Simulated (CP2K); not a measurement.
# C2H3F3 (1,1,1-trifluoroethane) at PBE/cc-pVDZ

What is the energy change on altering one bond length of C2H3F3 (1,1,1-trifluoroethane) at PBE/cc-pVDZ? 

The results are computed with CP2K 2026.2.

3 further runs of the same task are left out: 3 that didn't finish.

**What was measured.**

From NIST CCCBDB, for the gas: dipole moment 2.32 D.

The results are compared with them further down.

## 1. The molecule

The species is C2H3F3 (8 atoms), meant as a singlet with charge 0. SMILES: `CC(F)(F)F`. Geometry: relaxed at PBE0-D4/def2-TZVP.

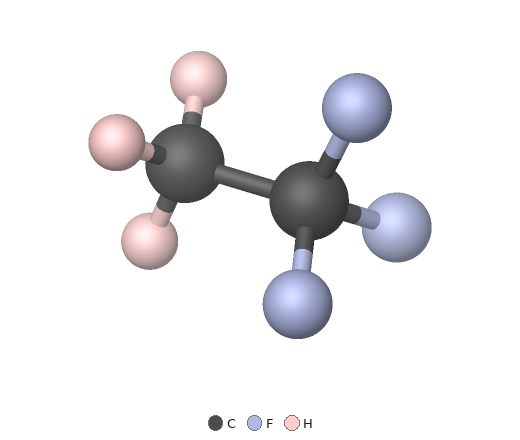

The structure, seen from a chosen angle (carbon dark grey, fluorine light blue, hydrogen pink).

## 2. A single-point energy at PBE/cc-pVDZ

Input file gas.inp:

```
&FORCE_EVAL
  METHOD Quickstep
  &DFT
    BASIS_SET_FILE_NAME ./cc_pvdz.basis
    POTENTIAL_FILE_NAME POTENTIAL
    &QS
      METHOD GAPW
      EPS_DEFAULT 1.0E-10
    &END
    ! plane-wave cutoff in Ry
    &MGRID
      CUTOFF 280
      REL_CUTOFF 50
      NGRIDS 4
    &END
    &POISSON
      PERIODIC NONE
      POISSON_SOLVER MULTIPOLE
    &END
    &SCF
      SCF_GUESS ATOMIC
      EPS_SCF 1.0E-07
      MAX_SCF 40
      &OT
        MINIMIZER CG
        PRECONDITIONER FULL_SINGLE_INVERSE
      &END
      &OUTER_SCF
        EPS_SCF 1.0E-07
        MAX_SCF 10
      &END
    &END
    ! exchange and correlation
    &XC
      &XC_FUNCTIONAL
        &GGA_X_PBE
        &END
        &GGA_C_PBE
        &END
      &END
    &END
    &PRINT
      &MOMENTS
        PERIODIC F
        REFERENCE COM
        MAX_MOMENT 1
      &END
      &MO_CUBES
        NLUMO 3
        NHOMO -1
        WRITE_CUBE F
      &END
      &LOWDIN ON
      &END
      &HIRSHFELD OFF
      &END
    &END
  &END
  &SUBSYS
    ! vacuum box
    &CELL
      ABC 10.2 9.6 10.1
      PERIODIC NONE
    &END
    &COORD
      C     -0.615400    -0.141500     0.471500
      C      0.557600     0.109900    -0.423700
      F      1.692800    -0.382000     0.093900
      F      0.395200    -0.458200    -1.627700
      F      0.754200     1.420300    -0.629900
      H     -0.441600     0.335800     1.434900
      H     -0.738000    -1.214600     0.611200
      H     -1.512600     0.273100     0.014000
    &END
    &TOPOLOGY
      &CENTER_COORDINATES
      &END
    &END
    &KIND C
      BASIS_SET cc-pVDZ
      POTENTIAL ALL
      LEBEDEV_GRID 194
      RADIAL_GRID 100
    &END
    &KIND F
      BASIS_SET cc-pVDZ
      POTENTIAL ALL
      LEBEDEV_GRID 194
      RADIAL_GRID 100
    &END
    &KIND H
      BASIS_SET cc-pVDZ
      POTENTIAL ALL
      LEBEDEV_GRID 194
      RADIAL_GRID 100
    &END
  &END
&END

&GLOBAL
  PROJECT gas
  RUN_TYPE ENERGY
  PRINT_LEVEL MEDIUM
&END
```

Command:

```
OMP_NUM_THREADS=1 cp2k.psmp -i gas.inp -o gas.out
```

The log of the run:

```text
CP2K| version string:                                       CP2K version 2026.2
[...]
 GLOBAL| Method name                                                        CP2K
[...]
 GLOBAL| Run type                                                         ENERGY
[...]
 DFT| Spin restricted Kohn-Sham (RKS) calculation                            RKS
 DFT| Multiplicity                                                             1
[...]
 DFT| Charge                                                                   0
[...]
 FUNCTIONAL| GGA_X_PBE:
[...]
 FUNCTIONAL| GGA_C_PBE:
[...]
 QS| Method:                                                                GAPW
[...]
 QS| Density cutoff [a.u.]:                                                140.0
[...]
 QS| Relative density cutoff [a.u.]:                                        25.0
[...]
                             - Atoms:                                          8
[...]
                             - Spherical basis functions:                     85
[...]
 Number of electrons:                                                         42
[...]
     1 OT CG       0.80E-01    0.9     0.51409384      -364.4349558331 -3.64E+02
[...]
    36 OT CG       0.75E-02    0.9     0.00000009      -377.1939605179 -6.82E-13
  *** SCF run converged in    36 steps ***
[...]
  Overlap energy of the core charge distribution:               0.00000286724713
  Self energy of the core charge distribution:               -376.14708416910514
  Core Hamiltonian energy:                                    -27.07395805351598
  Hartree energy:                                              84.43513296774013
  Exchange-correlation energy:                                -15.24740207406721
[...]
                     Mulliken Population Analysis
 #  Atom  Element  Kind  Atomic population                           Net charge
       1     C        1          6.056451                             -0.056451
       2     C        1          5.701350                              0.298650
       3     F        2          9.136036                             -0.136036
       4     F        2          9.136063                             -0.136063
       5     F        2          9.135798                             -0.135798
       6     H        3          0.944728                              0.055272
       7     H        3          0.944911                              0.055089
       8     H        3          0.944663                              0.055337
 # Total charge                             42.000000                  0.000000
[...]
  Dipole moment [Debye]
    X= -0.1516691E+01 Y= -0.3243329E+00 Z=  0.1157880E+01  Total=      1.9355183
[...]
 HOMO - LUMO gap [eV] :   10.044698
 ENERGY| Total FORCE_EVAL ( QS ) energy [hartree]           -377.193960517932283
[...]
```

Run time: 1.8 min. Hardware: 1 thread of Arm Neoverse V1, shared host; peak memory 0.57 GiB.

## 3. The distorted shape at the same level

Input file job.inp:

```
&GLOBAL
  PROJECT_NAME job
  RUN_TYPE ENERGY
  PRINT_LEVEL MEDIUM
&END GLOBAL

&FORCE_EVAL
  METHOD Quickstep
  &DFT
    BASIS_SET_FILE_NAME ./cc_pvdz.basis
    POTENTIAL_FILE_NAME POTENTIAL
    CHARGE 0
    MULTIPLICITY 1
    &QS
      METHOD GAPW
      EPS_DEFAULT 1.0E-10
    &END QS
    &MGRID
      CUTOFF 280
      REL_CUTOFF 50
      NGRIDS 4
    &END MGRID
    &POISSON
      PERIODIC NONE
      POISSON_SOLVER MULTIPOLE
    &END POISSON
    &SCF
      SCF_GUESS ATOMIC
      EPS_SCF 1.0E-06
      MAX_SCF 30
      &OT ON
        MINIMIZER DIIS
        PRECONDITIONER FULL_SINGLE_INVERSE
      &END OT
      &OUTER_SCF
        EPS_SCF 1.0E-06
        MAX_SCF 5
      &END OUTER_SCF
    &END SCF
    &XC
      &XC_FUNCTIONAL
        &GGA_X_PBE
        &END GGA_X_PBE
        &GGA_C_PBE
        &END GGA_C_PBE
      &END XC_FUNCTIONAL
    &END XC
    &PRINT
      &MOMENTS
        PERIODIC F
        REFERENCE COM
        MAX_MOMENT 1
      &END MOMENTS
      &MO_CUBES
        NLUMO 3
        NHOMO -1
        WRITE_CUBE F
      &END MO_CUBES
      &LOWDIN ON
      &END LOWDIN
      &HIRSHFELD OFF
      &END HIRSHFELD
    &END PRINT
  &END DFT
  &SUBSYS
    &CELL
      ABC [angstrom] 10.8 9.8 10.5
      PERIODIC NONE
    &END CELL
    &COORD
      C     -1.201938    -0.267208     0.919129
      C      0.557600     0.109900    -0.423700
      F      1.692800    -0.382000     0.093900
      F      0.395200    -0.458200    -1.627700
      F      0.754200     1.420300    -0.629900
      H     -1.028138     0.210092     1.882529
      H     -1.324538    -1.340308     1.058829
      H     -2.099138     0.147392     0.461629
    &END COORD
    &TOPOLOGY
      &CENTER_COORDINATES
      &END CENTER_COORDINATES
    &END TOPOLOGY
    &KIND C
      BASIS_SET cc-pVDZ
      POTENTIAL ALL
      LEBEDEV_GRID 194
      RADIAL_GRID 100
    &END KIND
    &KIND F
      BASIS_SET cc-pVDZ
      POTENTIAL ALL
      LEBEDEV_GRID 194
      RADIAL_GRID 100
    &END KIND
    &KIND H
      BASIS_SET cc-pVDZ
      POTENTIAL ALL
      LEBEDEV_GRID 194
      RADIAL_GRID 100
    &END KIND
  &END SUBSYS
&END FORCE_EVAL
```

Command:

```
OMP_NUM_THREADS=1 cp2k.psmp -i job.inp > job.out 2>&1
```

The log of the run:

```text
CP2K| version string:                                       CP2K version 2026.2
[...]
 GLOBAL| Method name                                                        CP2K
[...]
 GLOBAL| Run type                                                         ENERGY
[...]
 DFT| Spin restricted Kohn-Sham (RKS) calculation                            RKS
 DFT| Multiplicity                                                             1
[...]
 DFT| Charge                                                                   0
[...]
 FUNCTIONAL| GGA_X_PBE:
[...]
 FUNCTIONAL| GGA_C_PBE:
[...]
 QS| Method:                                                                GAPW
[...]
 QS| Density cutoff [a.u.]:                                                140.0
[...]
 QS| Relative density cutoff [a.u.]:                                        25.0
[...]
                             - Atoms:                                          8
[...]
                             - Spherical basis functions:                     85
[...]
 Number of electrons:                                                         42
[...]
     1 OT DIIS     0.80E-01    1.0     0.52799437      -363.4731467538 -3.63E+02
[...]
    16 OT DIIS     0.80E-01    1.0     0.00000088      -377.1022297811 -9.83E-12
  *** SCF run converged in    16 steps ***
[...]
  Overlap energy of the core charge distribution:               0.00000274226791
  Self energy of the core charge distribution:               -376.14708416910514
  Core Hamiltonian energy:                                    -27.58966142076292
  Hartree energy:                                              84.96066868438774
  Exchange-correlation energy:                                -15.07398171566322
[...]
                     Mulliken Population Analysis
 #  Atom  Element  Kind  Atomic population                           Net charge
       1     C        1          6.188097                             -0.188097
       2     C        1          5.681873                              0.318127
       3     F        2          9.110073                             -0.110073
       4     F        2          9.110049                             -0.110049
       5     F        2          9.109750                             -0.109750
       6     H        3          0.933343                              0.066657
       7     H        3          0.933420                              0.066580
       8     H        3          0.933395                              0.066605
 # Total charge                             42.000000                 -0.000000
[...]
  Dipole moment [Debye]
    X= -0.1173494E+01 Y= -0.2509739E+00 Z=  0.8961084E+00  Total=      1.4976937
[...]
 HOMO - LUMO gap [eV] :    4.920095
 ENERGY| Total FORCE_EVAL ( QS ) energy [hartree]           -377.102229781080723
[...]
```

Wall time 2.2 min (1 thread of Arm Neoverse V1, shared host); peak memory 0.62 GiB.

## 4. Summary of results

Level: PBE/cc-pVDZ.

```
                                                         quantity          value
                                        first shape: total energy  -377.19396 Eh
                                       first shape: dipole moment         1.94 D
                                         first shape: HOMO energy       -8.67 eV
                                         first shape: LUMO energy        1.38 eV
                                       first shape: HOMO–LUMO gap       10.04 eV
                                    distorted shape: total energy  -377.10223 Eh
                                   distorted shape: dipole moment         1.50 D
                                     distorted shape: HOMO energy       -7.07 eV
                                     distorted shape: LUMO energy       -2.15 eV
                                   distorted shape: HOMO–LUMO gap        4.92 eV
energy change with the C1–C2 bond stretched from 1.497 to 2.245 Å       2.496 eV
```

With the C1–C2 bond stretched from 1.497 to 2.245 Å the energy rises by 2.50 eV (58 kcal/mol). The first shape isn't relaxed at this level, so the change isn't measured from a minimum. The measured dipole moment is 2.32 D (NIST CCCBDB); the computed value is 0.38 D (17 %) too low.
